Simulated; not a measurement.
Run report: N2, geometry relaxation

The run: geometry relaxation of N2. Method and program: RKS PBE0-D4/def2-TZVP.

Figures and captions count atoms from 1; the log counts them from 0 in places.

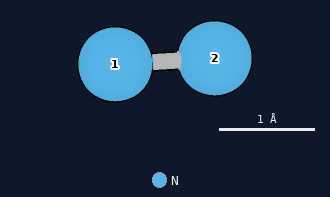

**Figure 1.** The starting structure (ball-and-stick view, seen at a tilt; atoms are numbered from 1 in the order of the input). Bond lengths as drawn: N–N 1.09 Å.

Input file
```yaml
crystal:
  periodic: [false, false, false]
  atoms:
    - {symbol: N, position_ang: [-0.034169, 0.630004, -3.482823]}
    - {symbol: N, position_ang: [-0.625361, 0.108073, -4.234487]}
basis:
  gaussian: {orbitals: def2-TZVP}
hamiltonian: {xc: pbe0, dispersion: d4}
relax: {f_tol: 0.005, max_steps: 200}
```

Machine: 4 threads of Arm Neoverse V2, 23 GiB of memory available, shared host.

Run as:
```bash
dft run in.yaml --threads 4 --pin off --events-out ev --progress --plain --max-ram 9574MiB
```

Output
```
Functional definition: PBE0
  name "PBE0"
  cite "Adamo & Barone, J. Chem. Phys. 110, 6158 (1999) doi:10.1063/1.478522"
  cite "Perdew, Burke & Ernzerhof, Phys. Rev. Lett. 77, 3865 (1996) doi:10.1103/PhysRevLett.77.3865"
  parent pbe
  parameter a = 0.25
  parameter kappa = 0.804
  parameter beta = 0.06672455060314922
  exchange = (1 - a)*pbe_x(kappa = kappa, mu = beta*pi^2/3) + a*exact_x
  correlation = pbe_c(beta = beta)
310 factors; their error is unknown
mean field evaluation 1: about -2977.2107 eV, gradient 2.3e1 eV
mean field evaluation 2: about -2977.7440 eV, gradient 1.5e1 eV
mean field evaluation 4: about -2978.1695 eV, gradient 6.8e-2 eV
mean field evaluation 8: about -2978.1854 eV, gradient 3.4e-3 eV
mean field -2978.18540669 eV, -109.4462950093 hartree, gradient 3.9e-6 eV, S^2 0.000000; 0 other end points of the search recorded, 0 dependent functions left out
the calculation of the forces begins
reference -2978.18542241 eV, -109.4462955870 hartree; 7, 7 occupied and 55, 55 virtual orbitals, 310 factors
relax step   1: F+E_penalty+E_count = -2978.19339594 eV  Δ(F+E_penalty+E_count) = +0.000e0 eV  max|allowed force component| = 2.352e-3 eV/Å  Δτ_max = 0.0000 Å  (22 SCF iters, accepted)
Total energy: -2978.19341166 eV, -109.4465891866 hartree
Atom 0 at    -0.034169     0.630004    -3.482823 Å, force     0.001850     0.001633     0.002352 eV/Å
Atom 1 at    -0.625361     0.108073    -4.234487 Å, force    -0.001850    -0.001633    -0.002352 eV/Å
Dipole moment:     0.000000     0.000000     0.000000 e Å
```

Results in brief

| quantity | value |
| --- | --- |
| outcome | converged |
| total energy | −2978.1934 eV |
| mean-field energy | −2978.1854 eV |
| dispersion energy | −0.0080 eV |
| SCF solution under orbital rotations | stable |
| largest force (length of the vector) | 0.003 eV/Å |
| dipole moment | 0.00 D |
| peak memory | 0.49 GiB |

Notes

The input already met the tolerances, so nothing moved. 

Time and hardware: the PBE0-D4/def2-TZVP relaxation behind this (2 atoms in its input) took 0.2 s of wall time on 4 threads of Arm Neoverse V2. The machine was shared, so the time is rough. The program was a development build.
